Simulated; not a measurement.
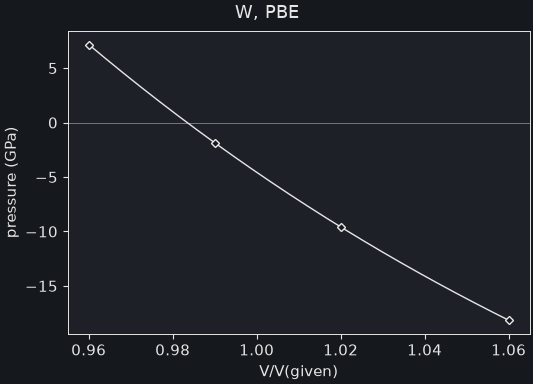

The plot gives the computed pressure against V/V(given) for W, space group Fm-3m (No. 225).

Cell as given: a = 2.871 Å, b = 2.871 Å, c = 2.871 Å, α = 60.00°, β = 60.00°, γ = 60.00°; 1 atom.

Method: periodic Kohn-Sham DFT of a crystal at fixed atoms, scaled to the stated factor times the given cell; pressure positive in compression. Level: PBE.

method all-electron PAW; relativity scalar; k mesh 14×14×14; occupations Fermi–Dirac; smearing width 0.05 eV; nucleus Gaussian.

V(given) is 16.73 Å³/atom.

> Read off the course of the pressure.

It falls from 7.2 GPa at V/V(given) 0.96 to −18.1 GPa at 1.06, and changes sign near 0.98.

Limits of the calculation: no spin-orbit coupling on heavy atoms.

Run times: 4 timed runs behind this needed 6.2 to 7.5 s of wall time each, on one thread of Arm Neoverse V1. The hosts were shared, and the program was a development build.
